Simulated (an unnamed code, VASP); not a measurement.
# Cross-check of CdSe (Cadmoselite) between VASP and the unnamed code, part 3 of 3

Wanted: the spread between two codes on one cell, functional and k mesh.  Valence electrons are named where the data sets of a main pair hold unlike numbers.

VASP 6.6.1 and the unnamed code.

So far. Step 4 (Differences): The forces differ by 0.8 meV/Å r.m.s., which is 3.3 % of the r.m.s. force of 0.025 eV/Å (both taken over all components). Among the levels compared at these points, filled levels agree within 24 meV and empty ones within 27 meV.

**5. VASP: band structure, r2SCANh with an exact-exchange share of 0.1 (continued)**

Level of this step: r2SCANh; plane waves and PAW (Cd, Se) (VASP).

Numbers of over 12 decimals in the logs are rounded to 6 here.

OUTCAR, selected parts (step 5):

```text
 POSITION                                       TOTAL-FORCE (eV/Angst)
 -----------------------------------------------------------------------------------
     -0.00000      2.48203      0.00000        -0.000000     -0.000000      0.046281
      2.14950      1.24101      3.50500        -0.000000      0.000000      0.046281
     -0.00000      2.48203      2.64130        -0.000000     -0.000000     -0.046281
      2.14950      1.24101      6.14630         0.000000      0.000000     -0.046281
 -----------------------------------------------------------------------------------
    total drift:                                0.000034      0.000014     -0.004083

  FREE ENERGIE OF THE ION-ELECTRON SYSTEM (eV)
  ---------------------------------------------------
  free  energy   TOTEN  =       -67.3624643727 eV

  energy  without entropy=      -67.3624643727  energy(sigma->0) =      -67.36246437

[... 2 parts as in an earlier step ...]

[... 1 further part left out ...]
[key lines of the parts left out:]
E-fermi :   0.4446
```

**6. The unnamed code: band structure, r2SCANh with an exact-exchange share of 0.1**

The same cell, functional, mesh and smearing now go to the unnamed code, which takes its cutoff from its data sets.

Contents of input.yaml:

```yaml
crystal:
  lattice:
    - [4.299, 0.0, 0.0]
    - [-2.1495, 3.7230432109, 0.0]
    - [0.0, 0.0, 7.01]
  atoms:
    - { symbol: Cd, position: [0.3333333333, 0.6666666667, 0.0] }
    - { symbol: Cd, position: [0.6666666667, 0.3333333333, 0.5] }
    - { symbol: Se, position: [0.3333333333, 0.6666666667, 0.37679] }
    - { symbol: Se, position: [0.6666666667, 0.3333333333, 0.87679] }
hamiltonian:
  xc: r2scanh
  pseudopotentials: { kind: paw }
kpoints:
  mp_grid: { grid: [4, 4, 2] }
  band_path:
    path:
      - [0.0, 0.0, 0.0]
      - [0.4, 0.0, 0.0]
      - [0.4, 0.2, 0.0]
      - [0.2, 0.2, 0.0]
      - [0.0, 0.0, 0.1]
      - [0.0, 0.0, 0.5]
      - [0.4, 0.0, 0.5]
      - [0.4, 0.2, 0.5]
      - [0.2, 0.2, 0.5]
      - [0.5, 0.0, 0.4]
      - [0.33333, 0.33333, 0.0]
      - [0.33333, 0.33333, 0.5]
    npoints: 1
scf:
  occupations: { method: gaussian, width: 0.02 }
  n_extra_bands: 8
output:
  forces: true
  stress: true
  eigenvalues: true
  write_density: true
  write_potential: true
  elf: true
  volumetric_format: npy
```

Command:

```
$ dft run input.yaml --threads 4 --pin off --max-ram 9216MiB --backend cpu --events-out ev --progress --plain --runs-dir out
```

The program printed:

```text
[...]
Crystal: 4 atoms, lattice volume = 112.198 Å³
Basis set: ecut = 500 eV, 2851 PW (Γ), exchange–correlation on 128×128×216 points (64 copies of the dense FFT grid, shifted against one another)
Bands: 44, of which v1, the nominal top of the filled ones, is band 36 counted from 1 (35 counted from 0)
Symmetry: 12 space group operations
[...]
k-points: 8 of 32
[...]
--- Band table (eV; the first three rows and the last of 8) ---
  k-point 0: bands = [... 32 lower, 6.1028, 6.8598, 6.9010, 6.9010, 8.6238, 10.1583, 13.9139, 13.9139, ... 4 higher]
  k-point 1: bands = [... 32 lower, 6.4846, 6.4846, 6.4846, 6.4846, 10.3326, 10.3326, 13.8256, 13.8256, ... 4 higher]
  k-point 2: bands = [... 32 lower, 4.7533, 5.4689, 6.3763, 6.4939, 10.5370, 11.4263, 13.0782, 13.8922, ... 4 higher]
  k-point 7: bands = [... 32 lower, 4.7406, 4.7406, 5.6523, 5.6523, 11.6923, 11.6923, 13.4841, 13.4841, ... 4 higher]
[key lines of the parts left out:]
Free energy (F): -27494.905848 eV
Fermi energy:    7.762499 eV
P = ⅓ Tr σ = 1.3821 GPa (13.821 kbar)
```

Elapsed: 2.6 min, on 4 threads of AMD EPYC 7571, shared host; peak memory 1.7 GiB; 9.5 min of CPU time.

**7. Side by side**

What differs besides the data sets and the points named for the pairs above, as far as they apply: the data sets hold 72 valence electrons in the unnamed code (on its default PAW (the set named soft_2) files) and 36 in VASP. Total energies have different zeros and are not compared.

Both answers:

| quantity | unnamed code | VASP | difference |
| --- | --- | --- | --- |
| gap over the path points (eV) | 1.723 | 1.718 | +0.005 |

Forces (eV/Å; atoms numbered as in POSCAR):

| atom | unnamed code x, y, z | VASP x, y, z |
| --- | --- | --- |
| Cd1 | 0.000, 0.000, 0.044 | 0.000, 0.000, 0.046 |
| Cd2 | 0.000, 0.000, 0.044 | 0.000, 0.000, 0.046 |
| Se3 | 0.000, 0.000, -0.044 | 0.000, 0.000, -0.046 |
| Se4 | 0.000, 0.000, -0.044 | 0.000, 0.000, -0.046 |

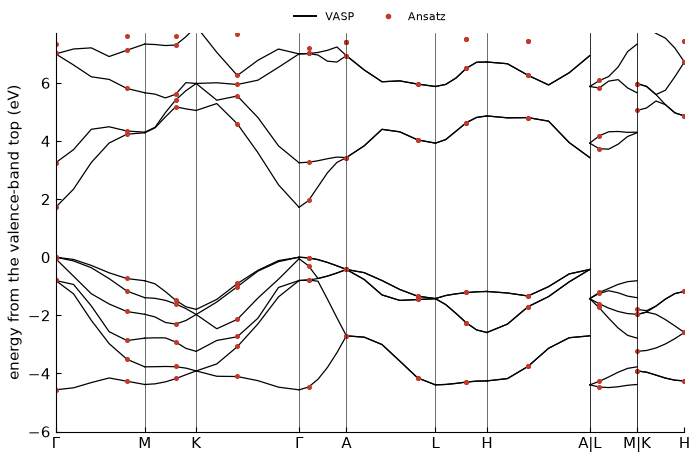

Bands from VASP (lines) and levels from the unnamed code (dots). Dots without a line are higher empty bands that the VASP plot leaves out.

Levels at points of the path, from each program's valence-band top (eV; 4 filled, then empty):

| k (reciprocal lattice) | unnamed code | VASP |
| --- | --- | --- |
| 0.000 0.000 0.000 | -0.80 -0.04 0.00 0.00 1.72 3.26 7.01 | -0.80 -0.05 0.00 0.00 1.72 3.25 7.00 |
| 0.400 0.000 0.000 | -2.86 -1.86 -1.16 -0.73 4.23 4.35 5.81 | -2.87 -1.87 -1.17 -0.73 4.24 4.34 5.81 |
| 0.400 0.200 0.000 | -2.91 -2.29 -1.60 -1.47 5.17 5.41 5.61 | -2.92 -2.30 -1.61 -1.48 5.18 5.41 5.61 |
| 0.200 0.200 0.000 | -2.73 -2.13 -1.01 -0.90 4.58 5.55 5.95 | -2.74 -2.14 -1.01 -0.91 4.59 5.55 5.95 |
| 0.000 0.000 0.100 | -0.78 -0.29 -0.02 -0.02 1.96 3.27 7.02 | -0.78 -0.30 -0.02 -0.02 1.95 3.27 7.01 |
| 0.000 0.000 0.500 | -0.42 -0.42 -0.42 -0.42 3.43 3.43 6.92 | -0.42 -0.42 -0.42 -0.42 3.43 3.43 6.94 |
| 0.400 0.000 0.500 | -1.45 -1.45 -1.34 -1.34 4.04 4.04 5.96 | -1.46 -1.46 -1.34 -1.34 4.04 4.04 5.96 |
| 0.400 0.200 0.500 | -2.25 -2.25 -1.21 -1.21 4.63 4.63 6.50 | -2.26 -2.26 -1.22 -1.22 4.63 4.63 6.50 |
| 0.200 0.200 0.500 | -1.70 -1.70 -1.32 -1.32 4.81 4.81 6.26 | -1.70 -1.70 -1.33 -1.33 4.80 4.80 6.26 |
| 0.500 0.000 0.400 | -1.73 -1.59 -1.24 -1.21 3.74 4.18 5.83 | -1.74 -1.60 -1.25 -1.21 3.73 4.18 5.83 |

The forces differ by 1.0 meV/Å r.m.s., which is 3.9 % of the r.m.s. force of 0.027 eV/Å (both taken over all components). Among the levels compared at these points, filled levels agree within 10 meV and empty ones within 14 meV.

**8. Summary of results**

- largest difference of a filled level at the path points (band structure, r2SCAN0): 24 meV
- largest difference of a filled level at the path points (band structure, r2SCANh with an exact-exchange share of 0.1): 10 meV

What this shows: The largest difference of a filled level at the path points is 24 meV (band structure, r2SCAN0), within the 80 meV picked in this series as the mark of a large difference. The data sets hold unlike numbers of valence electrons (72 in the unnamed code and 36 in VASP), so part of the differences comes from the potentials. How closely two codes agree says nothing of how well the functional describes the real material.

[Lines on the potential files, build, host, timing and source positions are cut from VASP's logs without a mark.]

[Logs are printed without paths, hosts, clocks, repeated set-up lines and the standing remarks that a program may print on its own settings, such as how far it seeks lower states.]

[Hosts, paths, dates, database ids (printed as entryN), source tags and the programs' standing remarks are cut or masked in the printed files.]
